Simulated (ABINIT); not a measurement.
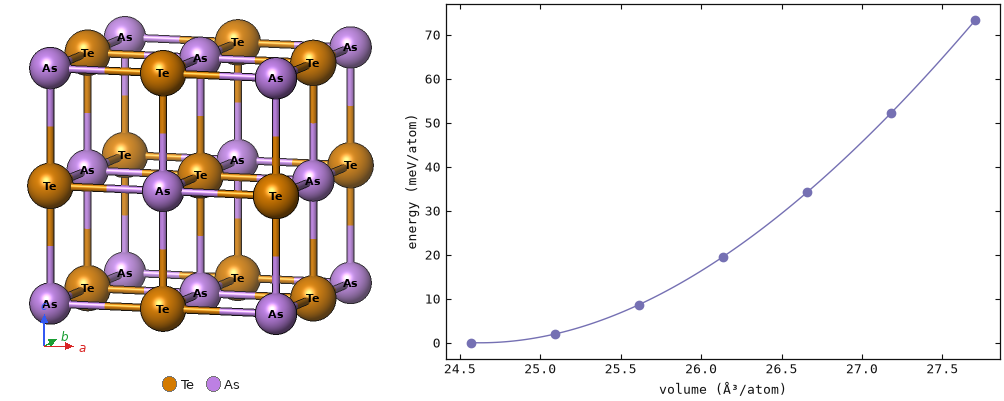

The plot gives the computed energy against volume for TeAs, space group Fm-3m (No. 225). The conventional cell is drawn beside the plot.

Cell as given: a = 4.197 Å, b = 4.197 Å, c = 4.197 Å, α = 60.00°, β = 60.00°, γ = 60.00°; 2 atoms.

Computed with ABINIT 10.8.3: plane-wave DFT, no spin polarisation; energies at scaled volumes of the given cell, shape and fractions fixed, counted from the fit's minimum, third-order Birch-Murnaghan fit. Level: LDA.

```tsv
setting	value
k mesh	8×8×8
occupations	Fermi–Dirac
smearing width	0.05 eV
potentials	JTH PAW LDA v2.0
wave cutoff	408.2 eV
program settings	ecut fine grid 816.342 eV
```

Question: Give the fitted equation-of-state parameters.

Answer: A third-order Birch–Murnaghan fit gives V0 = 24.63 Å³/atom, B0 = 75.1 GPa and B′ = 4.3.

Note: the fit and the printed pressures don't fully agree, or the minimum lies near the end of the range; pressures at fixed basis lie under the slope of the energies.

Time and hardware: the LDA equation of state behind this (2 atoms in its input) took 47 s of wall time on one thread of Intel Xeon 6975P-C (Granite Rapids). Launch command: `abinit run.abi > log 2>&1`. The host was shared with other jobs, which can slow a run.
